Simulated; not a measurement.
**LiF (Fm-3m): Al_Li, q = 0**

Wanted: the geometry of Al_Li at charge 0 in LiF (Fm-3m), and the states that it brings. We take a cell of 54 host atoms with 1 Li taken out and 1 Al put in.

Program: an electronic-structure code. Level of theory: plane-wave PAW DFT, PBEsol; relaxation and single points of a defect supercell. Results are calculated unless marked as measured.

## 1. Starting point

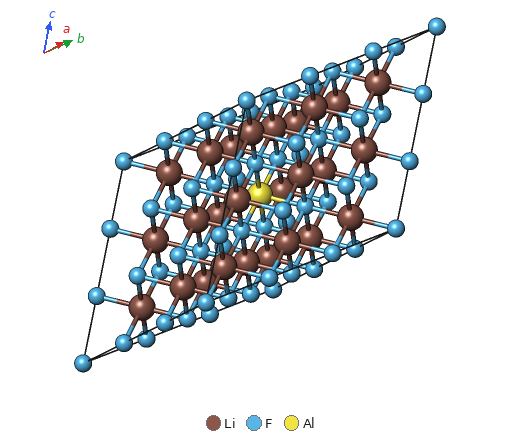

The starting structure, seen from a free direction (lithium brown, fluorine blue, aluminium yellow). Bonds to atoms that aren't drawn are left out. Some periodic images of atoms are drawn too.

The cell holds 54 atoms: 26 Li, 27 F and 1 Al. Cell: a = 8.499 Å, b = 8.499 Å, c = 8.499 Å, α = 60.0°, β = 60.0°, γ = 60.0°. It derives from LiF (space group Fm-3m). Nearest the centre at fractional (0.667, 0.667, 0.333): Al51 at 0.00 Å, F28 at 2.00 Å, F34 at 2.00 Å, F32 at 2.00 Å, F44 at 2.00 Å, F46 at 2.00 Å, F50 at 2.00 Å, Li13 at 2.83 Å.

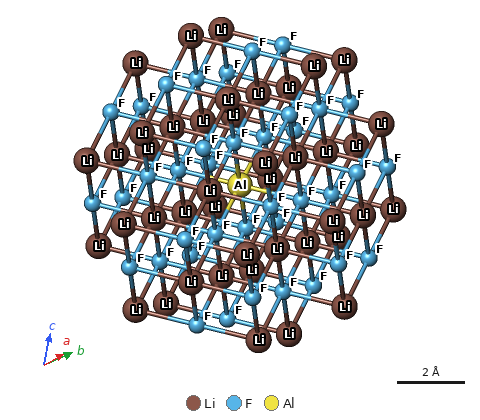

The atoms within 5 Å of the centre.

Known beforehand: the electronic dielectric constant, 2.09, and the static one, 9.46, from a response run on this crystal (DFPT, PBEsol) at that run's own cell.

The cell's shortest repeat is 8.5 Å.

## 2. Geometry, PBEsol

Random displacements of about 0.05 Å break the site symmetry at the start, so that the relaxation can reach a distorted minimum if there is one. Forces are taken at one point at (¼, ¼, ¼).

Input file q0.relax/input.yaml:

```yaml
crystal:
  lattice:
    - [0.0, 6.00988155, 6.00988155]
    - [6.00988155, 0.0, 6.00988155]
    - [6.00988155, 6.00988155, 0.0]
  atoms:
    - { symbol: Li, position: [0.0, 0.0, 0.0] }
    - { symbol: F, position: [0.16666667, 0.16666667, 0.16666667] }
    - { symbol: Li, position: [0.0, 0.0, 0.33333333] }
    - { symbol: F, position: [0.16666667, 0.16666667, 0.5] }
    - { symbol: Li, position: [0.0, 0.0, 0.66666667] }
    - { symbol: F, position: [0.16666667, 0.16666667, 0.83333333] }
    - { symbol: Li, position: [0.0, 0.33333333, 0.0] }
    - { symbol: F, position: [0.16666667, 0.5, 0.16666667] }
    - { symbol: Li, position: [0.0, 0.33333333, 0.33333333] }
    - { symbol: F, position: [0.16666667, 0.5, 0.5] }
    - { symbol: Li, position: [0.0, 0.33333333, 0.66666667] }
    - { symbol: F, position: [0.16666667, 0.5, 0.83333333] }
    - { symbol: Li, position: [0.0, 0.66666667, 0.0] }
    - { symbol: F, position: [0.16666667, 0.83333333, 0.16666667] }
    - { symbol: Li, position: [0.0, 0.66666667, 0.33333333] }
    - { symbol: F, position: [0.16666667, 0.83333333, 0.5] }
    - { symbol: Li, position: [0.0, 0.66666667, 0.66666667] }
    - { symbol: F, position: [0.16666667, 0.83333333, 0.83333333] }
    - { symbol: Li, position: [0.33333333, 0.0, 0.0] }
    - { symbol: F, position: [0.5, 0.16666667, 0.16666667] }
    - { symbol: Li, position: [0.33333333, 0.0, 0.33333333] }
    - { symbol: F, position: [0.5, 0.16666667, 0.5] }
    - { symbol: Li, position: [0.33333333, 0.0, 0.66666667] }
    - { symbol: F, position: [0.5, 0.16666667, 0.83333333] }
    - { symbol: Li, position: [0.33333333, 0.33333333, 0.0] }
    - { symbol: F, position: [0.5, 0.5, 0.16666667] }
    - { symbol: Li, position: [0.33333333, 0.33333333, 0.33333333] }
    - { symbol: F, position: [0.5, 0.5, 0.5] }
    - { symbol: Li, position: [0.33333333, 0.33333333, 0.66666667] }
    - { symbol: F, position: [0.5, 0.5, 0.83333333] }
    - { symbol: Li, position: [0.33333333, 0.66666667, 0.0] }
    - { symbol: F, position: [0.5, 0.83333333, 0.16666667] }
    - { symbol: Li, position: [0.33333333, 0.66666667, 0.33333333] }
    - { symbol: F, position: [0.5, 0.83333333, 0.5] }
    - { symbol: Li, position: [0.33333333, 0.66666667, 0.66666667] }
    - { symbol: F, position: [0.5, 0.83333333, 0.83333333] }
    - { symbol: Li, position: [0.66666667, 0.0, 0.0] }
    - { symbol: F, position: [0.83333333, 0.16666667, 0.16666667] }
    - { symbol: Li, position: [0.66666667, 0.0, 0.33333333] }
    - { symbol: F, position: [0.83333333, 0.16666667, 0.5] }
    - { symbol: Li, position: [0.66666667, 0.0, 0.66666667] }
    - { symbol: F, position: [0.83333333, 0.16666667, 0.83333333] }
    - { symbol: Li, position: [0.66666667, 0.33333333, 0.0] }
    - { symbol: F, position: [0.83333333, 0.5, 0.16666667] }
    - { symbol: Li, position: [0.66666667, 0.33333333, 0.33333333] }
    - { symbol: F, position: [0.83333333, 0.5, 0.5] }
    - { symbol: Li, position: [0.66666667, 0.33333333, 0.66666667] }
    - { symbol: F, position: [0.83333333, 0.5, 0.83333333] }
    - { symbol: Li, position: [0.66666667, 0.66666667, 0.0] }
    - { symbol: F, position: [0.83333333, 0.83333333, 0.16666667] }
    - { symbol: Al, position: [0.66666667, 0.66666667, 0.33333333] }
    - { symbol: F, position: [0.83333333, 0.83333333, 0.5] }
    - { symbol: Li, position: [0.66666667, 0.66666667, 0.66666667] }
    - { symbol: F, position: [0.83333333, 0.83333333, 0.83333333] }
  host:
    repeats: [3, 3, 3]
    atoms:
      - { symbol: Li, position: [0.0, 0.0, 0.0] }
      - { symbol: F, position: [0.5, 0.5, 0.5] }
basis:
  ecutwfc: 420
  xc_grid: 2
hamiltonian:
  xc: pbesol
  pseudopotentials: { kind: paw, paw: { folder: soft_1 }, xc_functional: pbe }
kpoints:
  mp_grid: { grid: [1, 1, 1], shift: [0.25, 0.25, 0.25] }
scf:
  occupations: { method: fixed }
  max_iter: 60
output:
  forces: true
  charged_corrections:
    epsilon: 2.09
    static_epsilon: 9.46
    defect_position: [0.666667, 0.666667, 0.333333]
relax:
  f_tol: 0.02
  max_steps: 80
  random_displacement: { amplitude: 0.05, seed: 8208 }
checkpoint:
  write: "../q0.relax.run"
  compress: false
  write_wavefunctions: true
  write_every: 100000
```

Run with:

```
dft run input.yaml --threads 4 --pin off --max-ram 7536MiB --backend cpu --events-out ev --progress --plain --runs-dir out
```

Numbers of over 12 decimals in the logs are rounded to 6 here.

The program printed:

```text
[... repeated set-up lines and file paths are left out, and long positions are rounded to six places ...]
Engine: dft, aarch64-unknown-linux-gnu
Pseudopotentials: kind: paw
Pseudopotential: Li, paw, valence charge 3, recommended cutoff 420 eV (normal), soft_1/Li.paw
Pseudopotential: F, paw, valence charge 7, recommended cutoff 420 eV (normal), soft_1/F.paw
Pseudopotential: Al, paw, valence charge 3, recommended cutoff 420 eV (normal), soft_1/Al.paw
Functional definition: PBEsol
  exchange = pbesol_x
  correlation = pbesol_c
Crystal: 54 atoms, lattice volume = 434.138 Å³
Basis set: ecut = 420 eV, 8441 PW (Γ), exchange–correlation on 120×120×120 points (8 copies of the dense FFT grid, shifted against one another)
Bands: 189, of which v1, the nominal top of the filled ones, is band 135 counted from 1 (134 counted from 0)
Symmetry: 1 space group operations
k-points: 1
Non-local potential: Li, projectors of the file, l = 0: 3, l = 1: 2, l = 2: 1
Non-local potential: F, projectors of the file, l = 0: 2, l = 1: 2, l = 2: 1
Non-local potential: Al, projectors of the file, l = 0: 2, l = 1: 2, l = 2: 1
PAW form: soft (Blöchl's): semilocal exchange-correlation on the pseudo side does not see the compensation charge
PAW frozen core: F, regenerated for the run's functional, and the local potential with it (the file was generated under x = pbe(κ = 0.804, μ = 0.219515), c = pbe(β = 0.066725))
PAW frozen core: Al, regenerated for the run's functional, and the local potential with it (the file was generated under x = pbe(κ = 0.804, μ = 0.219515), c = pbe(β = 0.066725))
PAW one-centre angular grid: Li, 110 points (default); XC on 64 Gauss nodes
PAW one-centre angular grid: F, 110 points (default); XC on 64 Gauss nodes
PAW one-centre angular grid: Al, 110 points (default); XC on 64 Gauss nodes
Initial density: superposition of atomic densities (chi_scale 0.1, normalization cell, long waves kept (reshape's long-wave potential 0.07 eV rms))
Initial wavefunctions: pseudopotential atomic-orbital guess
Functional: x = pbesol(κ = 0.804, μ = 0.123457), c = pbesol(β = 0.046)
SCF iter   1: F=—  HF=-27489.533016 eV  |F-HF|=—  |Δ(HF+E_count)|=         —  Δρ=6.27e-2  dr2=1.07e1  ethr=3.10e-3  ⟨swp⟩=5.0  Hψ=627  notcnv=0  defer=46
preconditioner: auto → Resta (q_TF=auto, 2.521 Å⁻¹)  ε∞=3.3  [insulator: Δε(μ)=1.453 eV  Ē_g=15.066 eV  n_scr=112 (ndim 8)  ℏωp=22.8 eV  f_vac=0.000  ε∞_Penn≈3.3]
SCF iter   2: F=—  HF=-27490.272750 eV  |F-HF|=—  |Δ(HF+E_count)|=   7.40e-1  Δρ=3.37e-2  dr2=2.69e0  ethr=3.10e-3  ⟨swp⟩=2.0  Hψ=250  notcnv=0  defer=46
SCF iter   3: F=—  HF=-27490.956879 eV  |F-HF|=—  |Δ(HF+E_count)|=   6.84e-1  Δρ=1.30e-2  dr2=4.77e-1  ethr=9.96e-4  ⟨swp⟩=2.0  Hψ=229  notcnv=0  defer=50
SCF iter   4: F=—  HF=-27490.977864 eV  |F-HF|=—  |Δ(HF+E_count)|=   2.10e-2  Δρ=2.29e-3  dr2=1.39e-2  ethr=1.77e-4  ⟨swp⟩=2.0  Hψ=228  notcnv=0  defer=51
SCF iter   5: F=—  HF=-27490.989075 eV  |F-HF|=—  |Δ(HF+E_count)|=   1.12e-2  Δρ=1.21e-3  dr2=3.69e-3  ethr=5.15e-6  ⟨swp⟩=2.0  Hψ=254  notcnv=0  defer=52
SCF iter   6: F=—  HF=-27490.989907 eV  |F-HF|=—  |Δ(HF+E_count)|=   8.32e-4  Δρ=3.10e-4  dr2=2.26e-4  ethr=1.37e-6  ⟨swp⟩=2.0  Hψ=297  notcnv=0  defer=52
SCF iter   7: F=—  HF=-27490.990056 eV  |F-HF|=—  |Δ(HF+E_count)|=   1.50e-4  Δρ=5.62e-5  dr2=7.58e-6  ethr=8.36e-8  ⟨swp⟩=2.0  Hψ=248  notcnv=0  defer=52
SCF iter   8: F=-27490.990068 eV  HF=-27490.990070 eV  |F-HF|=2.01e-6  |Δ(HF+E_count)|=   1.39e-5  Δρ=3.24e-5  dr2=2.60e-6  ethr=2.81e-9  ⟨swp⟩=3.0  Hψ=437  notcnv=0
SCF 1 converged in 8 iterations: F = -27490.990068 eV  dr2 = 2.60e-6
  greatest PAW one-centre occupation: 1.000 electrons in one spin orbital (limit 2), on the Li atom at site 32 (counted from 0), in its partial waves of l = 0
relax step   1: F+E_penalty+E_count = -27490.99006839 eV  Δ(F+E_penalty+E_count) = +0.000e0 eV  max|allowed force component| = 1.962e0 eV/Å  Δτ_max = 0.0000 Å  (8 SCF iters, dr2 threshold 1.00e-5 eV, accepted)
[... the SCF cycles and remarks between the steps are left out from here to the last step ...]
relax step   2: F+E_penalty+E_count = -27491.79422092 eV  Δ(F+E_penalty+E_count) = -8.042e-1 eV  max|allowed force component| = 1.614e0 eV/Å  Δτ_max = 0.0736 Å  (5 SCF iters, dr2 threshold 1.00e-4 eV, accepted)
relax step   3: F+E_penalty+E_count = -27492.56688230 eV  Δ(F+E_penalty+E_count) = -7.727e-1 eV  max|allowed force component| = 2.246e-1 eV/Å  Δτ_max = 0.1956 Å  (6 SCF iters, dr2 threshold 1.00e-4 eV, accepted)
relax step   4: F+E_penalty+E_count = -27492.61939479 eV  Δ(F+E_penalty+E_count) = -5.251e-2 eV  max|allowed force component| = 1.521e-2 eV/Å  Δτ_max = 0.0433 Å  (6 SCF iters, dr2 threshold 3.15e-6 eV, accepted)
relax step   5: F+E_penalty+E_count = -27492.61939534 eV  Δ(F+E_penalty+E_count) = -5.471e-7 eV  max|allowed force component| = 1.526e-2 eV/Å  Δτ_max = 0.0000 Å  (3 SCF iters, accepted)
relax step   6: F+E_penalty+E_count = -27492.61966507 eV  Δ(F+E_penalty+E_count) = -2.697e-4 eV  max|allowed force component| = 7.285e-3 eV/Å  Δτ_max = 0.0029 Å  (5 SCF iters, accepted)
relax step   7: F+E_penalty+E_count = -27492.61968905 eV  Δ(F+E_penalty+E_count) = -2.399e-5 eV  max|allowed force component| = 2.806e-3 eV/Å  Δτ_max = 0.0008 Å  (4 SCF iters, accepted)
relax step   8: F+E_penalty+E_count = -27492.61969991 eV  Δ(F+E_penalty+E_count) = -1.086e-5 eV  max|allowed force component| = 3.861e-3 eV/Å  Δτ_max = 0.0007 Å  (4 SCF iters, accepted)
relax step   9: F+E_penalty+E_count = -27492.61971784 eV  Δ(F+E_penalty+E_count) = -1.793e-5 eV  max|allowed force component| = 5.007e-3 eV/Å  Δτ_max = 0.0017 Å  (5 SCF iters, accepted)
relax step  10: F+E_penalty+E_count = -27492.61974948 eV  Δ(F+E_penalty+E_count) = -3.164e-5 eV  max|allowed force component| = 5.795e-3 eV/Å  Δτ_max = 0.0041 Å  (5 SCF iters, accepted)
relax step  11: F+E_penalty+E_count = -27492.61982438 eV  Δ(F+E_penalty+E_count) = -7.491e-5 eV  max|allowed force component| = 1.142e-2 eV/Å  Δτ_max = 0.0089 Å  (6 SCF iters, accepted)
relax step  12: F+E_penalty+E_count = -27492.61982275 eV  Δ(F+E_penalty+E_count) = +1.634e-6 eV  max|allowed force component| = 2.140e-2 eV/Å  Δτ_max = 0.0551 Å  (8 SCF iters, rejected (line search))
relax step  13: F+E_penalty+E_count = -27492.62015943 eV  Δ(F+E_penalty+E_count) = -3.350e-4 eV  max|allowed force component| = 1.973e-2 eV/Å  Δτ_max = 0.0268 Å  (7 SCF iters, accepted)
relax step  14: F+E_penalty+E_count = -27492.61507089 eV  Δ(F+E_penalty+E_count) = +5.089e-3 eV  max|allowed force component| = 1.266e-1 eV/Å  Δτ_max = 0.0980 Å  (8 SCF iters, rejected (line search))
relax step  15: F+E_penalty+E_count = -27492.62053945 eV  Δ(F+E_penalty+E_count) = -3.800e-4 eV  max|allowed force component| = 1.422e-2 eV/Å  Δτ_max = 0.0101 Å  (8 SCF iters, accepted)
relax step  16: F+E_penalty+E_count = -27492.62082035 eV  Δ(F+E_penalty+E_count) = -2.809e-4 eV  max|allowed force component| = 5.020e-2 eV/Å  Δτ_max = 0.0483 Å  (8 SCF iters, accepted)
relax step  17: F+E_penalty+E_count = -27492.58283457 eV  Δ(F+E_penalty+E_count) = +3.799e-2 eV  max|allowed force component| = 3.251e-1 eV/Å  Δτ_max = 0.0408 Å  (6 SCF iters, dr2 threshold 1.31e-6 eV, rejected (line search))
SCF iter   1: F=—  HF=-27492.621860 eV  |F-HF|=—  |Δ(HF+E_count)|=         —  Δρ=3.19e-3  dr2=2.25e-2  ethr=7.03e-5  ⟨swp⟩=5.0  Hψ=359  notcnv=0  defer=51
SCF iter   2: F=—  HF=-27492.620986 eV  |F-HF|=—  |Δ(HF+E_count)|=   8.73e-4  Δρ=1.63e-3  dr2=4.52e-3  ethr=8.34e-6  ⟨swp⟩=2.0  Hψ=200  notcnv=0  defer=52
SCF iter   3: F=—  HF=-27492.621615 eV  |F-HF|=—  |Δ(HF+E_count)|=   6.28e-4  Δρ=5.60e-4  dr2=8.68e-4  ethr=1.68e-6  ⟨swp⟩=2.0  Hψ=250  notcnv=0  defer=52
SCF iter   4: F=—  HF=-27492.621474 eV  |F-HF|=—  |Δ(HF+E_count)|=   1.41e-4  Δρ=1.10e-4  dr2=5.07e-5  ethr=3.21e-7  ⟨swp⟩=2.0  Hψ=250  notcnv=0  defer=51
SCF iter   5: F=—  HF=-27492.621831 eV  |F-HF|=—  |Δ(HF+E_count)|=   3.58e-4  Δρ=3.97e-5  dr2=4.19e-6  ethr=1.88e-8  ⟨swp⟩=2.0  Hψ=222  notcnv=0  defer=50
SCF iter   6: F=—  HF=-27492.621831 eV  |F-HF|=—  |Δ(HF+E_count)|=   3.18e-7  Δρ=1.54e-5  dr2=5.58e-7  ethr=1.55e-9  ⟨swp⟩=2.0  Hψ=246  notcnv=0  defer=50
SCF iter   7: F=-27492.621831 eV  HF=-27492.621831 eV  |F-HF|=5.69e-9  |Δ(HF+E_count)|=   1.86e-7  Δρ=3.53e-6  dr2=3.56e-8  ethr=3.70e-11  ⟨swp⟩=4.0  Hψ=464  notcnv=0
SCF 18 converged in 7 iterations: F = -27492.621831 eV  dr2 = 3.56e-8
relax step  18: F+E_penalty+E_count = -27492.62183131 eV  Δ(F+E_penalty+E_count) = -1.011e-3 eV  max|allowed force component| = 1.831e-2 eV/Å  Δτ_max = 0.0204 Å  (7 SCF iters, accepted)
NSCF: frozen V_eff on 1 k-points
the band table was solved once a step of the walk had ended and its energy, with any forces and stress, was formed, with the checks that follow a solve (929 applications of the Hamiltonian). They found nothing against the state; [...]
SCF converged after 7 iterations
Free energy (F): -27492.621831 eV
Harris-Foulkes:  -27492.621831 eV  (|F-HF|=5.69e-9)
Internal energy: -27492.621831 eV  (E = F + TS)
E sigma→0 (E₀):  -27492.621831 eV
Fermi energy:    6.873163 eV
--- Per-component energies (eV) ---
  E_band       = -2996.951155
  E_kinetic    = 5838.195647
  E_local      = -17546.272807  (includes V_loc(G=0)·N_el)
  E_nonlocal   = 1873.471924
  E_hartree    = 6126.770004
  E_xc         = -2347.976656
  E_vxc        = -3014.376240  (∫ρ·V_xc dr)
  E_paw        = -6399.681783  (= ΣΔE_a)
  E_vpaw       = -2401.523895  (= ΣTr[D̂ρ^β])
  E_aug_tail   = 0.026183  (compensation charges beyond the density's cutoff)
  E_ewald      = -15038.319435
  E_core_change = 1.165091  (= ΣΔE_core)
  E_smearing   = -0.000000  (= −TS)
  E_closure    = -0.000000  (closes the sum)
  Σ components = -27492.621831   (vs F -27492.621831, Δ=0.00e0)
--- Forces (eV/Å), atoms counted from 1 ---
  atom   1  Li    -0.00072048    -0.00024117    -0.00050493
  atom   2  F      0.00491500     0.00473839     0.00068297
  [... 25 atoms left out ...]
  atom  28  F      0.00025485     0.00106562    -0.01219283
  [... 3 atoms left out ...]
  atom  32  F      0.00351800    -0.01830852     0.00390076
  [... 1 atom left out ...]
  atom  34  F      0.00197735     0.00104211     0.00201075
  atom  35  Li    -0.00213582     0.00011238    -0.00184216
  [... 8 atoms left out ...]
  atom  44  F     -0.01460068     0.00212277     0.00228180
  [... 1 atom left out ...]
  atom  46  F      0.00144767     0.01044798     0.00291314
  atom  47  Li    -0.00091310    -0.00665707     0.00308101
  [... 2 atoms left out ...]
  atom  50  F      0.00098528     0.00140231     0.00403149
  atom  51  Al     0.00732309     0.00876983    -0.00027499
  [... 1 atom left out ...]
  atom  53  Li     0.00388193     0.00339113    -0.00048132
  [... 1 atom left out ...]
  max |Σ_I F_I| component: 1.68e-5 eV/Å
--- Band table (eV) ---
  k-point 0: bands = ["-38.9283", "-38.9068", "-38.8980", "-38.8950", [... 181 left out ...] "18.5916", "18.7486", "18.7644", "18.8843"]
--- Relaxed structure (18 steps of the walk, 15 accepted, 0 SCFs on fresh bases) ---
  F+E_penalty+E_count = -27492.62183131 eV   max|allowed force component| = 1.831e-2 eV/Å
  atoms:
    - { symbol: Li, position: [0.002095, 0.004178, -0.004366] }
    - { symbol: F, position: [0.165477, 0.167190, 0.164735] }
    [... 25 atoms left out ...]
    - { symbol: F, position: [0.483529, 0.477694, 0.525819] }
    [... 3 atoms left out ...]
    - { symbol: F, position: [0.472212, 0.862082, 0.140417] }
    [... 1 atom left out ...]
    - { symbol: F, position: [0.491023, 0.843999, 0.519589] }
    - { symbol: Li, position: [0.325649, 0.664548, 0.675034] }
    [... 8 atoms left out ...]
    - { symbol: F, position: [0.858910, 0.475868, 0.150033] }
    [... 1 atom left out ...]
    - { symbol: F, position: [0.841040, 0.494035, 0.509979] }
    - { symbol: Li, position: [0.662105, 0.322639, 0.677975] }
    [... 2 atoms left out ...]
    - { symbol: F, position: [0.852727, 0.846103, 0.157604] }
    - { symbol: Al, position: [0.669358, 0.665593, 0.337612] }
    [... 1 atom left out ...]
    - { symbol: Li, position: [0.664314, 0.668967, 0.679402] }
    [... 1 atom left out ...]
```

Wall time 52 s (4 threads of Arm Neoverse V1, shared host); peak memory 0.8 GiB.

The steps of the relaxation:

| step | energy less that of the first step (eV) | largest force component (eV/Å) |
| --- | --- | --- |
| 1 | 0.0000 | 1.9624 |
| 2 | -0.8042 | 1.6142 |
| 3 | -1.5768 | 0.2246 |
| 4 | -1.6293 | 0.0152 |
| 5 | -1.6293 | 0.0153 |
| 6 | -1.6296 | 0.0073 |
| 7 | -1.6296 | 0.0028 |
| 8 | -1.6296 | 0.0039 |
| 9 | -1.6297 | 0.0050 |
| 10 | -1.6297 | 0.0058 |
| 11 | -1.6298 | 0.0114 |
| 12 | -1.6298 | 0.0214 |
| 13 | -1.6301 | 0.0197 |
| 14 | -1.6250 | 0.1266 |
| 15 | -1.6305 | 0.0142 |
| 16 | -1.6308 | 0.0502 |
| 17 | -1.5928 | 0.3251 |
| 18 | -1.6318 | 0.0183 |

Relaxation steps 12, 14, 17 were tried and not accepted.

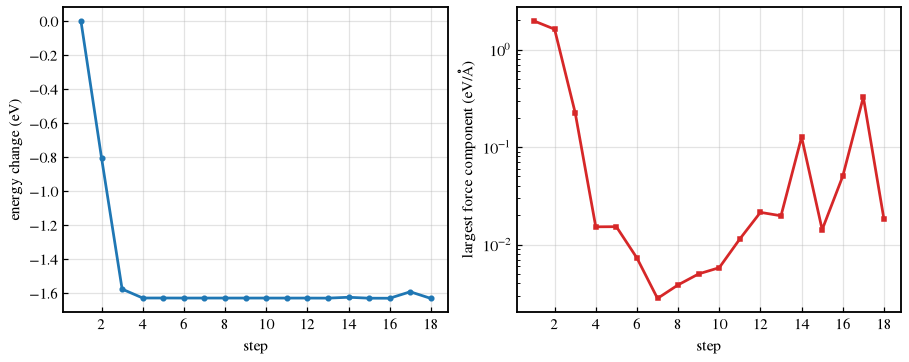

Energy and largest force along the relaxation.

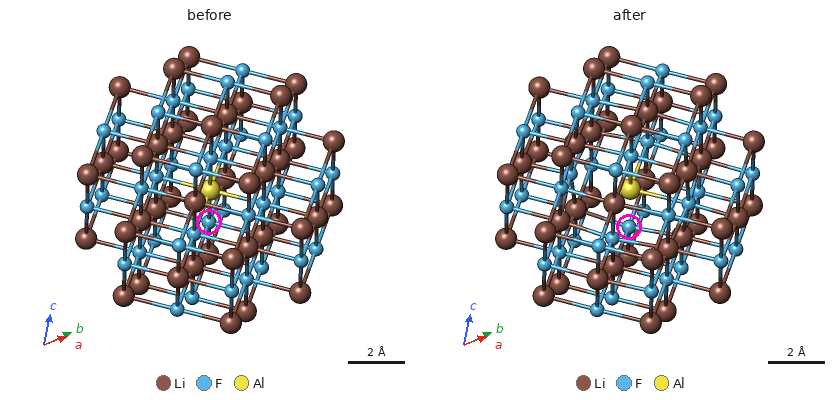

Before and after: the atoms that start within 5 Å of the centre. F32, which moves most, is ringed if it is among them.

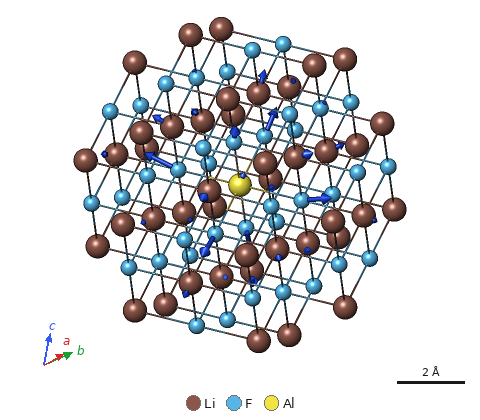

Displacements in the relaxation from the typed sites near the centre, exaggerated, the mean shift taken out; the longest in the cell stands for 0.32 Å.

The atoms that moved most (Å, from the sites as typed, ahead of the random displacement, the mean shift of all atoms taken out):

| atom | dx | dy | dz | length |
| --- | --- | --- | --- | --- |
| F32 | 0.014 | -0.321 | 0.008 | 0.322 |
| F44 | -0.246 | 0.057 | 0.010 | 0.253 |
| F28 | 0.020 | 0.060 | -0.231 | 0.240 |
| F50 | 0.021 | 0.066 | 0.195 | 0.207 |
| F34 | 0.181 | 0.067 | 0.012 | 0.193 |
| F46 | 0.023 | 0.110 | 0.012 | 0.113 |
| Li53 | 0.089 | 0.066 | 0.001 | 0.111 |
| Li15 | 0.003 | 0.060 | 0.089 | 0.108 |

The largest force component ends at 0.0183 eV/Å, within the tolerance of 0.02 eV/Å. The energy fell by 1.63 eV, counted from the randomly displaced start.

Neighbours of Al51 at the end:

| atom | distance (Å) |
| --- | --- |
| F46 | 2.068 |
| F34 | 2.166 |
| F50 | 2.187 |
| F28 | 2.246 |
| F44 | 2.268 |
| F32 | 2.370 |
| Li49 | 2.881 |
| Li33 | 2.883 |
| Li39 | 2.890 |
| Li37 | 2.890 |
| Li45 | 2.892 |
| Li21 | 2.894 |
| Li13 | 2.894 |
| Li35 | 2.895 |
| Li53 | 2.898 |
| Li15 | 2.899 |

[end of part 1 of 2]

[Logs are printed without paths, hosts, clocks, repeated set-up lines and the standing remarks that a program may print on its own settings, such as how far it seeks lower states.]

[Hosts, paths, dates, database ids (printed as entryN), source tags and the programs' standing remarks are cut or masked in the printed files.]

[A defect's name tells the site on which it was built; relaxed atoms can leave that site.]

[For some hosts the program warned that the k-mesh of the response run may be too coarse for force constants and the static dielectric constant; such warnings are not shown here.]
